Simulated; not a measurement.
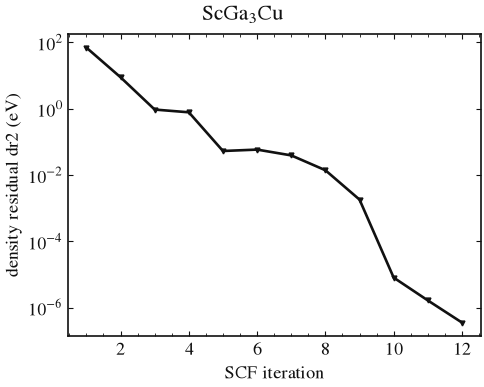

The plot shows the SCF iterations of a calculation: density residual dr2.

ScGa$_{3}$Cu (5 atoms in the cell), run with an electronic-structure code.

```
crystal:
  lattice:
    - [-1.9795301783, 1.9795301783, 5.4494325911]
    - [1.9795301783, -1.9795301783, 5.4494325911]
    - [1.9795301783, 1.9795301783, -5.4494325911]
  atoms:
    - { symbol: Sc, position: [0.1393861974, 0.1393861974, 0.0] }
    - { symbol: Ga, position: [0.8909555537, 0.3909555537, 0.5] }
    - { symbol: Ga, position: [0.3909555537, 0.8909555537, 0.5] }
    - { symbol: Ga, position: [0.7328698601, 0.7328698601, 0.0] }
    - { symbol: Cu, position: [0.5218328352, 0.5218328352, 0.0] }
basis:
  ecutwfc: 420
kpoints:
  mp_grid: { grid: [12, 12, 12] }
hamiltonian:
  xc: pbe
  hubbard: { sites: [{ species: Sc, l: d, u_eff: 3.0 }], double_counting: fll }
  pseudopotentials: { kind: paw_fr }
scf:
  occupations: { method: gaussian, width: 0.05 }
output:
  forces: true
  eigenvalues: true
  stress: true
magnetization:
  noncollinear: true
  spin_orbit: true
```

Launched with:
```bash
dft run input.yaml --threads 8 --pin off --max-ram 14336MiB --backend cpu --events-out ev --progress --plain --runs-dir out
```

Question: How did this run end?

Answer: It was still iterating, at step 12, when the time limit ended it. The residual is still falling at the last step (down to 4 × 10⁻⁷).

Question: Read the residual at the first and at the last step drawn.

Answer: It starts near 70 and ends near 4 × 10⁻⁷ eV.

The run behind this (5 atoms in its input) was stopped at its time limit after 47 s of wall time on 8 threads of Arm Neoverse V2, with a peak memory of 3.6 GiB. The host was shared, and the program was a development build.
